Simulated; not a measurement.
# GaN (F-43m):P_N, thermodynamic levels from a 54-atom cell

Wanted: the transition levels of a substitutional impurity in GaN (F-43m), from a cell of 54 host atoms with 1 N taken out and 1 P put in.

Program: an electronic-structure code. Level of theory: place-levels on r2SCAN runs: charge-transition levels and formation energies with image-charge correction and potential alignment at the atomic sites; PAW set soft_1. Results are calculated unless marked as measured.

## Step 1: Starting point

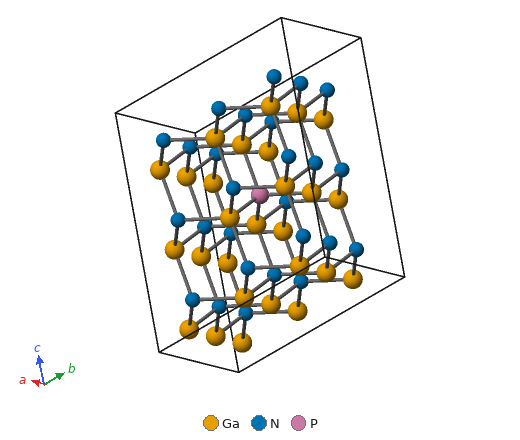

The starting structure, seen slightly off an axis (gallium orange, nitrogen blue, phosphorus pink).

The cell holds 54 atoms: 27 Ga, 26 N and 1 P. Cell: a = 9.542 Å, b = 9.542 Å, c = 9.542 Å, α = 60.0°, β = 60.0°, γ = 60.0°. It derives from GaN (space group F-43m). Nearest the centre at fractional (0.417, 0.417, 0.417): P28 at 0.00 Å, Ga29 at 1.95 Å, Ga45 at 1.95 Å, Ga33 at 1.95 Å, Ga27 at 1.95 Å, N46 at 3.18 Å, N34 at 3.18 Å, N16 at 3.18 Å.

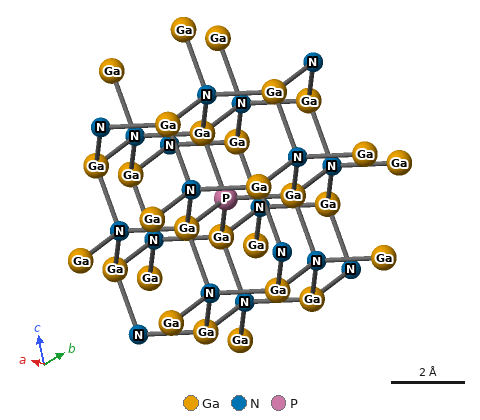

The atoms within 5 Å of the centre.

Structure file:

```xyz
54
Lattice="0.0000 6.7473 6.7473 6.7473 0.0000 6.7473 6.7473 6.7473 0.0000" Properties=species:S:1:pos:R:3 pbc="T T T"
Ga    0.0000    0.0000    0.0000
N     1.1245    1.1245    1.1245
Ga    2.2491    2.2491    0.0000
N     3.3736    3.3736    1.1245
Ga    4.4982    4.4982    0.0000
N     5.6227    5.6227    1.1245
Ga    2.2491    0.0000    2.2491
N     3.3736    1.1245    3.3736
Ga    4.4982    2.2491    2.2491
N     5.6227    3.3736    3.3736
Ga    6.7473    4.4982    2.2491
N     7.8718    5.6227    3.3736
Ga    4.4982    0.0000    4.4982
N     5.6227    1.1245    5.6227
Ga    6.7473    2.2491    4.4982
N     7.8718    3.3736    5.6227
Ga    8.9964    4.4982    4.4982
N    10.1209    5.6227    5.6227
Ga    0.0000    2.2491    2.2491
N     1.1245    3.3736    3.3736
Ga    2.2491    4.4982    2.2491
N     3.3736    5.6227    3.3736
Ga    4.4982    6.7473    2.2491
N     5.6227    7.8718    3.3736
Ga    2.2491    2.2491    4.4982
N     3.3736    3.3736    5.6227
Ga    4.4982    4.4982    4.4982
P     5.6227    5.6227    5.6227
Ga    6.7473    6.7473    4.4982
N     7.8718    7.8718    5.6227
Ga    4.4982    2.2491    6.7473
N     5.6227    3.3736    7.8718
Ga    6.7473    4.4982    6.7473
N     7.8718    5.6227    7.8718
Ga    8.9964    6.7473    6.7473
N    10.1209    7.8718    7.8718
Ga    0.0000    4.4982    4.4982
N     1.1245    5.6227    5.6227
Ga    2.2491    6.7473    4.4982
N     3.3736    7.8718    5.6227
Ga    4.4982    8.9964    4.4982
N     5.6227   10.1209    5.6227
Ga    2.2491    4.4982    6.7473
N     3.3736    5.6227    7.8718
Ga    4.4982    6.7473    6.7473
N     5.6227    7.8718    7.8718
Ga    6.7473    8.9964    6.7473
N     7.8718   10.1209    7.8718
Ga    4.4982    4.4982    8.9964
N     5.6227    5.6227   10.1209
Ga    6.7473    6.7473    8.9964
N     7.8718    7.8718   10.1209
Ga    8.9964    8.9964    8.9964
N    10.1209   10.1209   10.1209
```

The host's dielectric constants go in as inputs: 6.00 for the electrons alone, 10.56 with the ions, computed on the host (DFPT, PBEsol, on the r2SCAN cell), and a cell off the functional's own equilibrium shifts the ionic part.

The cell's shortest repeat is 9.5 Å.

## Step 2: What was run first

A transition level is the Fermi level at which two charge states cost the same, so each charge needs its own total energy, at its own relaxed structure.

Each atom starts 0.05 Å or so off its site in a random direction: a symmetric start keeps its symmetry, and would miss off-centre moves and Jahn–Teller distortions. Forces are taken on a 2×2×2 shifted mesh. The cell holds 1 electron more than the neutral one, with a uniform background that keeps it neutral on the whole. The electron count is odd, so at least one spin is unpaired; this run locks the moment at 1 μB.

The sampling was tested on the host first: at the k-points planned (1x1x1 shifted 0.25 0.25 0.25) its energy lies 0.067 eV an atom from the dense-mesh value, so the final energies take a denser sampling.

One state's input; the others differ in charge, spin, start and seed, and in occupations where the table says so.

File qm1_M1.relax/input.yaml:

```yaml
crystal:
  lattice:
    - [0.0, 2.24909694, 2.24909694]
    - [2.24909694, 0.0, 2.24909694]
    - [2.24909694, 2.24909694, 0.0]
  atoms:
    - { symbol: Ga, position: [0.0, 0.0, 0.0] }
    - { symbol: "N", position: [0.25, 0.25, 0.25] }
  supercell: [3, 3, 3]
  defects: [{ substitution: { at: 27, symbol: P } }]
total_charge: -1
basis:
  ecutwfc: 500
  xc_grid: 2
hamiltonian:
  xc: r2scan
  pseudopotentials: { kind: paw, paw: { folder: soft_1 } }
kpoints:
  mp_grid: { grid: [2, 2, 2], shift: [0.5, 0.5, 0.5] }
magnetization:
  spin_polarized: true
  initial_magnetization: 1
  spin_locking: { lock_magnetization: hard }
scf:
  occupations: { method: fixed }
  max_iter: 100
output:
  forces: true
  charged_corrections: { epsilon: 6.0, static_epsilon: 10.56 }
relax:
  f_tol: 0.02
  max_steps: 80
  random_displacement: { amplitude: 0.05, seed: 8314 }
checkpoint:
  write: "../qm1_M1.relax.run"
  compress: false
  write_wavefunctions: true
  write_every: 100000
```

The run is started by

```bash
> dft run input.yaml --threads 4 --pin off --max-ram 7536MiB --backend cpu --events-out ev --progress --plain --runs-dir out
```

The run of this state that the levels use, under r2SCAN:

File qm1_M1.point/input.yaml:

```yaml
crystal:
  checkpoint: "../qm1_M1.relax.run"
  host: checkpoint
total_charge: -1
basis:
  ecutwfc: 500
  xc_grid: 2
hamiltonian:
  xc: r2scan
  pseudopotentials: { kind: paw, paw: { folder: soft_1 } }
kpoints:
  mp_grid: { grid: [2, 2, 2], shift: [0.5, 0.5, 0.5] }
magnetization:
  spin_polarized: true
  initial_magnetization: 1
  spin_locking: { lock_magnetization: hard }
scf:
  occupations: { method: fixed }
  max_iter: 100
output:
  forces: true
  eigenvalues: true
  charged_corrections:
    epsilon: 6.0
    static_epsilon: 10.56
    defect_position: [0.416667, 0.416667, 0.416667]
  eigenstates: { localisation: true }
  populations: true
  efg: {}
  band_densities: [{ bands: [v1, v1] }, { bands: [c1, c1] }]
  write_density: true
  write_potential: true
  volumetric_format: npy
checkpoint:
  read: "../qm1_M1.relax.run"
  write: "../qm1_M1.point.run"
  compress: false
  write_wavefunctions: false
  write_every: 100000
```

Relaxations under r2SCAN at a 2×2×2 shifted mesh; times on 4 threads of Arm Neoverse V1, shared host:

```tsv
charge	moment (μB)	occupations	outcome	steps	largest displacement against the far atoms (Å)	time
−1	1	fixed	converged	5	0.24	12 min
0	0	fixed	converged	5	0.22	5 min
+1	1	fixed	converged	6	0.26	16 min
```

Single points under r2SCAN at a 2×2×2 shifted mesh; times on 4 threads of Arm Neoverse V1, shared host:

```tsv
charge	moment (μB)	occupations	outcome	time
−1	1	fixed	converged	2.1 min
0	0	fixed	converged	56 s
+1	1	fixed	converged	1.9 min
```

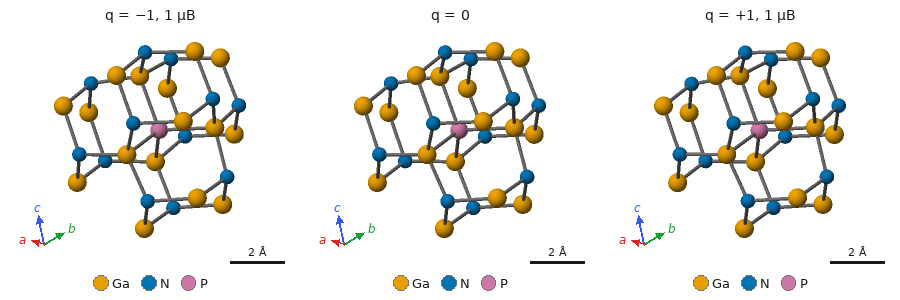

The structures near the centre after relaxation with r2SCAN, by charge.

Distances (Å) from P28 to the nearest atoms after relaxation with r2SCAN:

```tsv
charge	moment (μB)	1.	2.	3.	4.	5.	6.
−1	1	Ga 2.18	Ga 2.18	Ga 2.18	Ga 2.18	N 3.23	N 3.23
0	0	Ga 2.17	Ga 2.17	Ga 2.17	Ga 2.17	N 3.23	N 3.23
+1	1	Ga 2.18	Ga 2.20	Ga 2.20	Ga 2.22	N 3.21	N 3.22
```

## Step 3: Levels against the band edges, r2SCAN

A charged cell interacts with its images and the background, and its potential has another zero than the host's. place-levels removes the first by a point-charge model, screened by the static dielectric constant since the ions have relaxed around the charge, and the second by comparing potentials at atoms far from the defect.

The host is a run of the defect-free crystal in the same cutoffs, grids and k-points, so that basis and sampling errors cancel in part in the differences. The host is run in a cell of 2 atoms on a matching mesh. Its band edges are searched through the zone by a band path, so the gap is smaller than, or equal to, that on the mesh. Chemical potentials are energies per atom of N (N2 molecule) and P (black phosphorus), run with the same functional and cutoff.

File levels.point.yaml:

```yaml
host:
  run: host.point.run
states: [qm1_M1.point.run, q0.point.run, qp1_M1.point.run]
geometry_from:
  qm1_M1.point.run: qm1_M1.relax.run
  q0.point.run: q0.relax.run
  qp1_M1.point.run: qp1_M1.relax.run
  host.point.run: host.relax.run
chemical_potentials:
  "N":
    energy: -384.814403
    dataset: "<sha256 of the dataset>"
  P:
    energy: -759.166194
    dataset: "<sha256 of the dataset>"
epsilon: 6.0
static_epsilon: 10.56
vertical:
  - { from: qm1_M1.point.run, to: qm1_M1.point_neutral.run }
  - { from: qp1_M1.point.run, to: qp1_M1.point_neutral.run }
```

The run is started by

```bash
> dft place-levels levels.point.yaml -- --threads 4 --pin off --max-ram 7536MiB
```

Numbers of over 12 decimals in the logs are rounded to 6 here.

The log of the run:

```text
[... repeated set-up lines and file paths are left out, and long positions are rounded to six places ...]
(+1/0) 0.024 eV above the valence edge, 2.145 eV under the conduction edge
(0/-1) 2.214 eV above the valence edge (+3.695 eV without the band-filling correction), in the conduction band
formation energy of charge +1: +2.640 eV with the Fermi level at the valence edge
formation energy of charge 0: +2.664 eV with the Fermi level at the valence edge
formation energy of charge -1: +4.878 eV with the Fermi level at the valence edge
vertical -1 to 0: no energy, since no alignment is typed
  the change from vertical[0].from (qm1_M1.point.run) to vertical[0].to (qm1_M1.point_neutral.run): by its potential at epsilon 6 it stands at 0.185 0.185 0.185, with an rms radius of about 5.0 Å (2.9 2.9 2.9 Å across the planes of the cell's vectors); [...]
vertical +1 to 0: no energy, since no alignment is typed
  the change from vertical[1].from (qp1_M1.point.run) to vertical[1].to (qp1_M1.point_neutral.run): by its potential at epsilon 6 it stands at 0.408 0.406 0.415, with an rms radius of about 2.7 Å (1.5 1.4 1.8 Å across the planes of the cell's vectors); [...]
  edges by r2scan, gap 2.168 eV; the host is sampled to repeats of 19.08 Å
  the defect's cells are sampled to repeats of 19.08 Å, like sampling
  charge +1: -113143.3196 eV with its correction of +0.342 eV, at epsilon 10.56, aligned at sites: +0.1107 eV, mean over 19 atomic sites at or beyond 4.77 Å from the defect at [0.4167, 0.4167, 0.4167], with +0.000000 for the charge's moments and without [...]
  charge 0: +0.000 eV for its dipole among its images, +0.000 omitted
  charge -1: -113120.7021 eV with its correction of -0.032 eV, at epsilon 10.56, aligned at sites: +0.2638 eV, mean over 19 atomic sites at or beyond 4.77 Å from the defect at [0.4167, 0.4167, 0.4167], with +0.000000 for the charge's moments and without [...]
  of states[2] (qp1_M1.point.run): it parts from the run at its places by a charge that spreads by about 1.8 Å along one vector (1.3 Å or more is wide), by its potential at epsilon 6, taken for that of held ions (one typed too small widens it), where the cell [...]
  of states[1] (q0.point.run): its alignment with the host at atomic sites is doubtful: the mean over the far sites moves by +0.0735 eV from their farther parts to their nearer, more than 0.05 eV. [...]
  of states[0] (qm1_M1.point.run): it parts from the run at its places by a charge that spreads by about 2.9 Å along one vector (1.3 Å or more is wide), by its potential at epsilon 6, taken for that of held ions (one typed too small widens it), where the cell [...]
  of vertical[0].from (qm1_M1.point.run): stability_check_not_made; [...]
  of vertical[1].from (qp1_M1.point.run): band_overlap_at_count; stability_check_not_made; of the run under geometry_from: band_overlap_at_count; [...]
```

Run time: 0.34 s. Hardware: 4 threads of Arm Neoverse V1, shared host.

Levels between the charges placed, in eV above the valence top:

```tsv
	gap (eV)	(+1/0)	(0/−1)
r2SCAN	2.17	0.02	2.21
```

Corrections by state:

```tsv
charge	moment (μB)	image terms and alignment (eV)	band filling (eV)	ε used	over the lowest of its charge, as the program ranks them, band filling apart (eV)
+1	1.0	0.342	-	10.56	0.000
0	0.0	0.000	-	-	0.000
−1	1.0	-0.032	-1.481	10.56	0.000
```

The charged structures listed were also run neutral, and place-levels reads from each pair, by the potential or the spins, how wide the charge is by which they differ; that can be the carrier of either run.

```tsv
charge	rms radius (Å)	spread where it is widest against the cell (Å)	wide from (Å)	reading
+1	2.7	1.76	1.35	wide
−1	5.0	2.90	1.35	wide
```

The neutral runs of these pairs need not share the spin of the lowest neutral state, and very wide values only mean spread over the cell.

From the program's caveats on the states, each cut to its opening words:

- charge +1 (1 μB): it parts from the run at its places by a charge that spreads by about 1.8 Å along one vector (1.3 Å or more is wide), by its potential at epsilon 6, taken for [...]
- charge +1 (1 μB): its alignment with the host at atomic sites is doubtful: the mean over the far sites moves by -0.0559 eV from their farther parts to their nearer, more than [...]
- charge +1 (1 μB): filled levels lie above empty ones at the fixed electron count
- charge +1 (1 μB), −1 (1 μB): flagged: stability check not made
- charge 0: its alignment with the host at atomic sites is doubtful: the mean over the far sites moves by +0.0735 eV from their farther parts to their nearer, more than [...]
- charge −1 (1 μB): it parts from the run at its places by a charge that spreads by about 2.9 Å along one vector (1.3 Å or more is wide), by its potential at epsilon 6, taken for [...]
- charge −1 (1 μB): a band-filling correction moves a carrier to the host's band edge, which changes its energy by -1.481 eV
- charge −1 (1 μB): its alignment with the host at atomic sites is doubtful: the mean over the far sites moves by +0.0671 eV from their farther parts to their nearer, more than [...]

The host's formation energy from the elements is -0.646 eV per atom; it sets how far the chemical potentials can move.

Formation energies (eV), Ga-rich (Δμ(Ga) = 0.00 eV, Δμ(N) = -1.29 eV, Δμ(P) = 0.00 eV):

```tsv
charge	Fermi level at the valence top	at the conduction bottom
+1	1.35	3.52
0	1.37	1.37
−1	3.59	1.42
```

Formation energies (eV), N-rich (Δμ(N) = 0.00 eV, Δμ(Ga) = -1.29 eV, Δμ(P) = 0.00 eV):

```tsv
charge	Fermi level at the valence top	at the conduction bottom
+1	2.64	4.81
0	2.66	2.66
−1	4.88	2.71
```

Charge transition levels, in eV, zero at the valence-band top of the host:

```tsv
	conduction bottom	valence top
P_N	2.17	0.00
```

```tsv
	level	energy (eV)
P_N	(+1/0)	0.02
P_N	(0/−1)	2.21
```

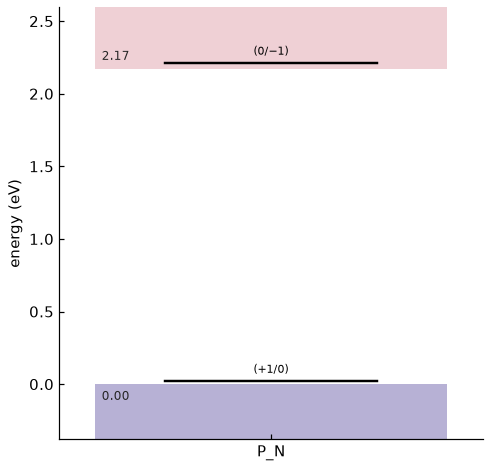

Charge transition levels. Shaded: valence and conduction bands.

## Step 4: Outcome

```
gap of the host                                                          : 2.17 eV (r2SCAN)
level (plus 1/0)                                                         : 0.02 eV above the valence top
level (0/minus 1)                                                        : 2.21 eV above the valence top, past the conduction bottom (3.69 eV above the valence top without the band-filling term)
lowest of the charges placed, just above the valence top (0.02 eV)       : +1
lowest of the charges placed, just below the conduction bottom (0.02 eV) : 0
lowest formation energy at mid-gap of the charges run, Ga-rich           : 1.37 eV
lowest formation energy at mid-gap of the charges run, N-rich            : 2.66 eV
```

What this shows: Of the charges placed (−1, 0 and +1), the lowest changes at 0.02 eV (+1/0) above the valence top, in a gap of 2.17 eV. (+1/0) lies nearer to a band edge than the share of the finite-size correction in it (0.34 eV), and that correction holds for a localised charge alone. (+1/0) lies 0.02 eV from a band edge, less than the doubt on such levels. Charges above +1 were not placed, so these runs say nothing of levels that involve them. States placed: +1 at 1 μB; 0 at 0 μB; −1 at 1 μB. Other spin states or structures, where not listed, weren't placed. The program finds carriers beyond a band edge of the host and adds a band-filling term at charge −1 (-1.48 eV); steps to such a charge show no bound level, and a defect level inside a band would be read the same way. P is taken at its element; compounds, which aren't counted here, bound the chemical potentials and would shift these formation energies. The program doubts the alignment of potentials for at least one state, a sign that the cell is small. What this leaves open: r2SCAN makes the gap too small and tends to spread out bound carriers; where a gas molecule sets a chemical potential or the host's formation energy, its binding is uncorrected.

[Logs are printed without paths, hosts, clocks, repeated set-up lines and the standing remarks that a program may print on its own settings, such as how far it seeks lower states.]

[Hosts, paths, dates, database ids (printed as entryN), source tags and the programs' standing remarks are cut or masked in the printed files.]

[Where a table of states has a column of steps, it counts the stored structures, which are thinned; the runs took as many ionic steps or more.]

[A defect's name tells the site on which it was built; relaxed atoms can leave that site.]

[For some hosts the program warned that the k-mesh of the response run may be too coarse for force constants and the static dielectric constant; such warnings are not shown here.]
